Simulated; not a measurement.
The input:

```yaml
crystal:
  lattice:
    - [1.4606320425, 0.8432963029, 4.5498099104]
    - [-1.4606320425, 0.8432963029, 4.5498099104]
    - [0.0, -1.6865926058, 4.5498099104]
  atoms:
    - { symbol: Cr, position: [0.5, 0.5, 0.5], spin: 3.0 }
    - { symbol: V, position: [0.0, 0.0, 0.0], spin: 2.0 }
    - { symbol: C, position: [0.248759, 0.248759, 0.248759] }
    - { symbol: C, position: [0.751241, 0.751241, 0.751241] }
kpoints:
  mp_grid: { grid: [11, 11, 11] }
  band_path:
    path:
      - [0.0, 0.0, 0.0]
      - [0.5, 0.0, 0.0]
      - [0.5, 0.1895691528, -0.1895691528]
    npoints: 8
scf:
  occupations: { method: fermi_dirac, width: 0.05 }
hamiltonian:
  xc: pbesol
  pseudopotentials: { kind: all_electron, lapw: { basis_error: 0.002 } }
magnetization:
  spin_polarized: true
output:
  forces: true
  stress: true
  eigenvalues: true
```

System: VCrC2, space group R-3m (No. 166), 4 atoms in the primitive cell, strain z of −0.04.

PBEsol, all-electron LAPW, collinear spin, ferromagnetic start that ends with little or no moment, no spin-orbit coupling, 11×11×11 k mesh, Fermi-Dirac smearing of 0.05 eV.

What will the band structure look like? The path is Γ–L–B1.

A metal: 1 spin-up and 2 spin-down bands cross the Fermi level along this path. Bands cross the Fermi level on every line of the path. At Γ the nearest levels lie 0.45 eV below and 0.82 eV above the Fermi level.

The cell comes from a database of computed structures, and whether it is the stable form of this composition wasn't checked. Bands are joined in order of energy, so crossings between the computed points show as kinks or gaps. In reduced coordinates of the cell that was run, L is (0.5, 0, 0) and B1 is (0.5, 0.19, −0.19).

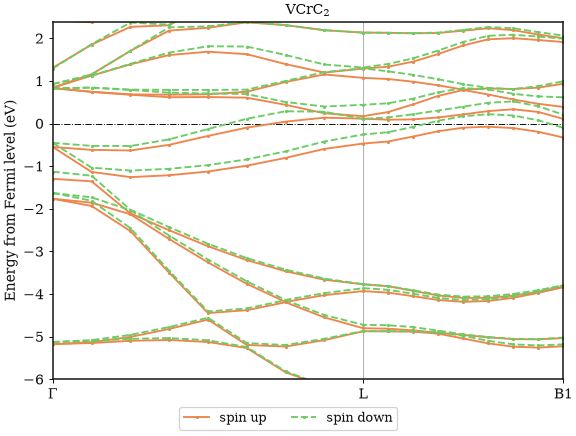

Band structure. Energies are counted from the Fermi level.

Timing: the PBEsol band structure behind this (4 atoms in its input) took 82 s (wall time) on 4 threads of Intel Xeon at 2.5 GHz (Skylake/Cascade Lake), with a peak memory of 1.1 GiB. Command: `dft run input.yaml --threads 4 --pin off --max-ram 12288MiB --backend cpu --events-out ev --progress --plain --runs-dir out`. The host was shared, and the program was a development build.
